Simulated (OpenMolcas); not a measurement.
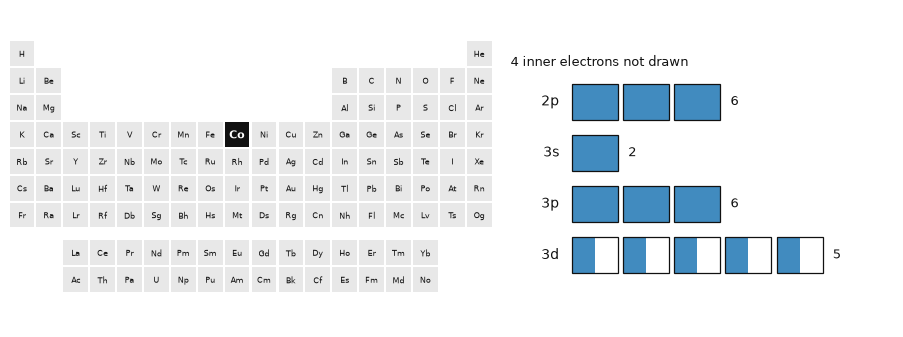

Fig. 1: Left, the place of cobalt in the periodic table; right, the outer shells of the leading configuration of the lowest level: a box for each of the 2l + 1 orbitals, shaded by the share of the shell that is filled, with the electron count at the right.

**Co⁴⁺: multiconfigurational calculation (part 1 of 2)**

Co⁴⁺, among 3 point charges of −1.6 e at 1.99 Å, trigonal planar (D3h), whose field is part of the energies. Computed at this level: state-averaged CASSCF, active space 5 electrons in the shell 3d, basis ANO-RCC-VDZP, DKH2 scalar Hamiltonian, spin-orbit coupling by RASSI with atomic mean-field integrals (OpenMolcas).

The input:
```
&GATEWAY
Coord
1

Co 0.0 0.0 0.0
Basis=ANO-RCC-VDZP
Group=NoSym
NoMove
AngMom=0.0 0.0 0.0
AMFI
XField
3 Angstrom 0
1.990000 0.000000 0.000000 -1.600000
-0.995000 1.723391 0.000000 -1.600000
-0.995000 -1.723391 0.000000 -1.600000
&SEWARD
&RASSCF
FileOrb=start.orb
Symmetry=1
Spin=6
nActEl=5 0 0
Inactive=9
Ras2=5
CIRoot=1 1 1
SDav=1
CIMx=300
Iter=120 100
PrWF=0.3
OrbListing=Nothing
MaxOrb=0
>>> COPY $Project.JobIph JOB001
&RASSCF
FileOrb=start.orb
Symmetry=1
Spin=4
nActEl=5 0 0
Inactive=9
Ras2=5
CIRoot=24 24 1
SDav=24
CIMx=300
Iter=120 100
PrWF=0.3
OrbListing=Nothing
MaxOrb=0
>>> COPY $Project.JobIph JOB002
&RASSCF
FileOrb=start.orb
Symmetry=1
Spin=2
nActEl=5 0 0
Inactive=9
Ras2=5
CIRoot=75 75 1
SDav=75
CIMx=300
Iter=120 100
PrWF=0.3
OrbListing=Nothing
MaxOrb=0
>>> COPY $Project.JobIph JOB003
&RASSI
NrOfJobIphs=3 1 24 75
1
1 2 3 4 5 6 7 8 9 10 11 12 13 14 15 16 17 18 19 20 21 22 23 24
1 2 3 4 5 6 7 8 9 10 11 12 13 14 15 16 17 18 19 20 21 22 23 24 25 26 27
28 29 30 31 32 33 34 35 36 37 38 39 40 41 42 43 44 45 46 47 48 49 50 51
52 53 54 55 56 57 58 59 60 61 62 63 64 65 66 67 68 69 70 71 72 73 74 75
IphNames
JOB001
JOB002
JOB003
EJob
SpinOrbit
DIPRint=1.0
SOCoupling=1000.0
Subsets=2
Property=9
'ANGMOM' 1 'ANGMOM' 2 'ANGMOM' 3 'MLTPL  1' 1 'MLTPL  1' 2 'MLTPL  1' 3
'AMFI' 1 'AMFI' 2 'AMFI' 3
SOProperty=3
'ANGMOM' 1 'ANGMOM' 2 'ANGMOM' 3
```

The file start.orb holds starting orbitals from an earlier step. A driver script formed the levels outside the program, from RASSI's spin-orbit matrix and the active-space energies, averaged over the components of each term or state.

Command:
```bash
OMP_NUM_THREADS=1 MOLCAS_MEM=1689 MOLCAS_PROJECT=a pymolcas a.inp > a.log  # once for each step of the input, in one work folder
```

Output (extracts):
```
--- SEWARD ---
Basis set label: CO.ANO-RCC...5S4P2D1F.

      Electronic valence basis set:
      ------------------
      Associated Effective Charge  27.000000 au
      Associated Actual Charge     27.000000 au
      Nuclear Model: Point charge

      Shell  nPrim  nBasis  Cartesian Spherical Contaminant
         s      21       5        X
         p      15       4        X
         d      10       2                 X
         f       6       1                 X
                  Relativistic Douglas-Kroll-Hess integrals:
                    - DKH order of Hamiltonian: 2
                    - DKH order of Properties : 0
                  Atomic mean-field integrals
--- RASSCF ---
Wave function specifications:
      -----------------------------

      Number of closed shell electrons          18
      Number of electrons in active shells       5
      Max number of holes in RAS1 space          0
      Max nr of electrons in RAS3 space          0
      Number of inactive orbitals                9
      Number of active orbitals                  5
      Number of secondary orbitals              20
      Spin quantum number                      2.5
      State symmetry                             1
Orbital specifications:
      -----------------------

      Symmetry species                           1
                                                 a
      Frozen orbitals                            0
      Inactive orbitals                          9
      Active orbitals                            5
      RAS1 orbitals                              0
      RAS2 orbitals                              5
      RAS3 orbitals                              0
      Secondary orbitals                        20
      Deleted orbitals                           0
      Number of basis functions                 34
      Number of CSFs                             1
      Number of root(s) required                 1
      Iter CI   SX   CI       RASSCF       Energy    max ROT     max BLB   max BLB  Level Ln srch  Step   QN
          iter iter root      energy       change     param      element    value   shift minimum  type update
 Nr of preliminary CI iterations:   1
      Total energies have been shifted. Add                -1000.00 au
        1   1    7    1  -392.37096721    0.00E+00  -2.23E-01*   7  20 1 -7.27E-01*  0.00   0.00    SX    NO
        2   1    7    1  -393.11188819   -7.41E-01* -2.80E-02    9  22 1  3.26E-01*  0.00   0.00    SX    NO
        3   1    6    1  -393.13695728   -2.51E-02* -2.44E-02    7  20 1 -5.54E-02*  0.00   0.00    SX    NO
        4   1    6    1  -393.14021276   -3.26E-03* -1.14E-02    9  22 1  3.98E-02*  0.00   0.00    SX    NO
        5   1    6    1  -393.14100271   -7.90E-04*  3.94E-03    7  20 1 -1.93E-02*  0.00   0.66    QN   YES
        6   1    5    1  -393.14130571   -3.03E-04* -1.20E-04   12  25 1  3.09E-04*  0.00   1.02    QN   YES
        7   1    4    1  -393.14130590   -1.93E-07*  1.07E-05    9  22 1  2.15E-05   0.00   1.01    QN   YES
        8   1    3    1  -393.14130590   -5.97E-10   3.29E-06    7  14 1  5.62E-06   0.00   1.06    QN   YES
      Convergence after  8 iterations
        9   1    3    1  -393.14130590   -5.23E-11   3.29E-06    9  22 1 -1.63E-06   0.00   1.06    QN   YES
      Natural orbitals and occupation numbers for root  1
      sym 1:   1.000000   1.000000   1.000000   1.000000   1.000000
::    RASSCF root number  1 Total energy:  -1393.14130590
--- RASSCF ---
Wave function specifications:
      -----------------------------

      Number of closed shell electrons          18
      Number of electrons in active shells       5
      Max number of holes in RAS1 space          0
      Max nr of electrons in RAS3 space          0
      Number of inactive orbitals                9
      Number of active orbitals                  5
      Number of secondary orbitals              20
      Spin quantum number                      1.5
      State symmetry                             1
Orbital specifications:
      -----------------------

      Symmetry species                           1
                                                 a
      Frozen orbitals                            0
      Inactive orbitals                          9
      Active orbitals                            5
      RAS1 orbitals                              0
      RAS2 orbitals                              5
      RAS3 orbitals                              0
      Secondary orbitals                        20
      Deleted orbitals                           0
      Number of basis functions                 34
      Number of CSFs                            24
      Number of root(s) required                24
      Iter CI   SX   CI       RASSCF       Energy    max ROT     max BLB   max BLB  Level Ln srch  Step   QN
          iter iter root      energy       change     param      element    value   shift minimum  type update
 Nr of preliminary CI iterations:   1
      Total energies have been shifted. Add                -1000.00 au
        1   1    6    0  -392.89635570    0.00E+00   1.37E-02   10  23 1 -2.53E-02*  0.00   0.00    SX    NO
        2   1    6    0  -392.89746878   -1.11E-03* -4.82E-03    9  20 1 -2.03E-02*  0.00   0.00    SX    NO
        3   1    6    0  -392.89763653   -1.68E-04* -2.75E-03    9  20 1  8.45E-03*  0.00   0.00    SX    NO
        4   1    6    0  -392.89767970   -4.32E-05* -1.40E-03    8  21 1 -4.60E-03*  0.00   0.00    SX    NO
        5   1    5    0  -392.89769139   -1.17E-05* -4.79E-04    8  21 1  2.37E-03*  0.00   0.66    QN   YES
        6   1    3    0  -392.89769570   -4.30E-06*  8.23E-07    9  20 1  3.10E-06   0.00   1.00    QN   YES
        7   1    2    0  -392.89769570   -1.07E-11   1.51E-07    8  10 1  2.09E-07   0.00   1.00    QN   YES
      Convergence after  7 iterations
        8   1    2    0  -392.89769570    2.96E-12   1.51E-07   12  16 1  6.34E-08   0.00   1.00    QN   YES
      Natural orbitals and occupation numbers for root  1
      sym 1:   0.855088   1.144912   1.000000   1.144912   0.855088
      Natural orbitals and occupation numbers for root  2
      sym 1:   0.855078   1.144922   1.000000   1.144922   0.855078
      Natural orbitals and occupation numbers for root  3
      sym 1:   1.000000   1.168753   1.000000   1.000000   0.831247
::    RASSCF root number  1 Total energy:  -1392.95157222
::    RASSCF root number  2 Total energy:  -1392.95156499
::    RASSCF root number  3 Total energy:  -1392.95120010
::    RASSCF root number  4 Total energy:  -1392.95120010
::    RASSCF root number  5 Total energy:  -1392.95029208
::    RASSCF root number  6 Total energy:  -1392.95029208
::    RASSCF root number  7 Total energy:  -1392.94972928
::    RASSCF root number  8 Total energy:  -1392.94779101
::    RASSCF root number  9 Total energy:  -1392.94779101
::    RASSCF root number 10 Total energy:  -1392.92625343
::    RASSCF root number 11 Total energy:  -1392.92625343
::    RASSCF root number 12 Total energy:  -1392.91811970
::    RASSCF root number 13 Total energy:  -1392.90721645
::    RASSCF root number 14 Total energy:  -1392.90721645
::    RASSCF root number 15 Total energy:  -1392.90092472
::    RASSCF root number 16 Total energy:  -1392.89692878
::    RASSCF root number 17 Total energy:  -1392.89692878
::    RASSCF root number 18 Total energy:  -1392.81987071
::    RASSCF root number 19 Total energy:  -1392.81704281
::    RASSCF root number 20 Total energy:  -1392.81704281
::    RASSCF root number 21 Total energy:  -1392.81593998
::    RASSCF root number 22 Total energy:  -1392.81593765
::    RASSCF root number 23 Total energy:  -1392.81379409
::    RASSCF root number 24 Total energy:  -1392.81379409
--- RASSCF ---
Wave function specifications:
      -----------------------------

      Number of closed shell electrons          18
      Number of electrons in active shells       5
      Max number of holes in RAS1 space          0
      Max nr of electrons in RAS3 space          0
      Number of inactive orbitals                9
      Number of active orbitals                  5
      Number of secondary orbitals              20
      Spin quantum number                      0.5
      State symmetry                             1
Orbital specifications:
      -----------------------

      Symmetry species                           1
                                                 a
      Frozen orbitals                            0
      Inactive orbitals                          9
      Active orbitals                            5
      RAS1 orbitals                              0
      RAS2 orbitals                              5
      RAS3 orbitals                              0
      Secondary orbitals                        20
      Deleted orbitals                           0
      Number of basis functions                 34
      Number of CSFs                            75
      Number of root(s) required                75
      Iter CI   SX   CI       RASSCF       Energy    max ROT     max BLB   max BLB  Level Ln srch  Step   QN
          iter iter root      energy       change     param      element    value   shift minimum  type update
 Nr of preliminary CI iterations:   1
      Total energies have been shifted. Add                -1000.00 au
        1   1    6    0  -392.75233965    0.00E+00  -6.16E-03   11  24 1 -1.14E-02*  0.00   0.00    SX    NO
        2   1    6    0  -392.75274908   -4.09E-04* -2.14E-03    8  21 1 -1.24E-02*  0.00   0.00    SX    NO
        3   1    6    0  -392.75280985   -6.08E-05* -1.22E-03    8  21 1  5.08E-03*  0.00   0.00    SX    NO
        4   1    5    0  -392.75282546   -1.56E-05* -6.21E-04    8  21 1 -2.78E-03*  0.00   0.00    SX    NO
        5   1    5    0  -392.75282965   -4.19E-06* -2.13E-04    8  21 1  1.42E-03*  0.00   0.66    QN   YES
        6   1    3    0  -392.75283118   -1.54E-06* -2.88E-07    4  21 1 -8.59E-07   0.00   1.00    QN   YES
        7   1    2    0  -392.75283118   -2.50E-12  -1.77E-08    7  22 1 -1.18E-07   0.00   1.02    QN   YES
      Convergence after  7 iterations
        8   1    2    0  -392.75283118   -2.05E-12  -1.77E-08    7  22 1 -1.20E-08   0.00   1.02    QN   YES
      Natural orbitals and occupation numbers for root  1
      sym 1:   0.815610   1.132738   0.920268   1.131977   0.999407
      Natural orbitals and occupation numbers for root  2
      sym 1:   0.920267   1.131977   0.815610   1.132738   0.999408
      Natural orbitals and occupation numbers for root  3
      sym 1:   0.900883   1.085184   0.919133   1.074834   1.019967
::    RASSCF root number  1 Total energy:  -1392.86906677
::    RASSCF root number  2 Total energy:  -1392.86906677
::    RASSCF root number  3 Total energy:  -1392.86904752
::    RASSCF root number  4 Total energy:  -1392.86904752
::    RASSCF root number  5 Total energy:  -1392.86901481
::    RASSCF root number  6 Total energy:  -1392.86884206
::    RASSCF root number  7 Total energy:  -1392.86883680
::    RASSCF root number  8 Total energy:  -1392.86822815
::    RASSCF root number  9 Total energy:  -1392.86822815
::    RASSCF root number 10 Total energy:  -1392.86744550
::    RASSCF root number 11 Total energy:  -1392.86744550
::    RASSCF root number 12 Total energy:  -1392.86711393
::    RASSCF root number 13 Total energy:  -1392.86711393
::    RASSCF root number 14 Total energy:  -1392.83498023
::    RASSCF root number 15 Total energy:  -1392.83498022
::    RASSCF root number 16 Total energy:  -1392.83188424
::    RASSCF root number 17 Total energy:  -1392.83188424
::    RASSCF root number 18 Total energy:  -1392.83132831
::    RASSCF root number 19 Total energy:  -1392.82767580
::    RASSCF root number 20 Total energy:  -1392.82766112
::    RASSCF root number 21 Total energy:  -1392.82707626
::    RASSCF root number 22 Total energy:  -1392.82558535
::    RASSCF root number 23 Total energy:  -1392.82558535
::    RASSCF root number 24 Total energy:  -1392.82024181
::    RASSCF root number 25 Total energy:  -1392.82024180
::    RASSCF root number 26 Total energy:  -1392.81484672
::    RASSCF root number 27 Total energy:  -1392.81484672
::    RASSCF root number 28 Total energy:  -1392.81463486
::    RASSCF root number 29 Total energy:  -1392.81463007
::    RASSCF root number 30 Total energy:  -1392.81356887
```

(Continued in part 2.) Outcome of the run: converged.

Timing: the OpenMolcas run behind this took 26 s on one thread of Arm Neoverse V1. The host was shared with other jobs, which can slow a run.
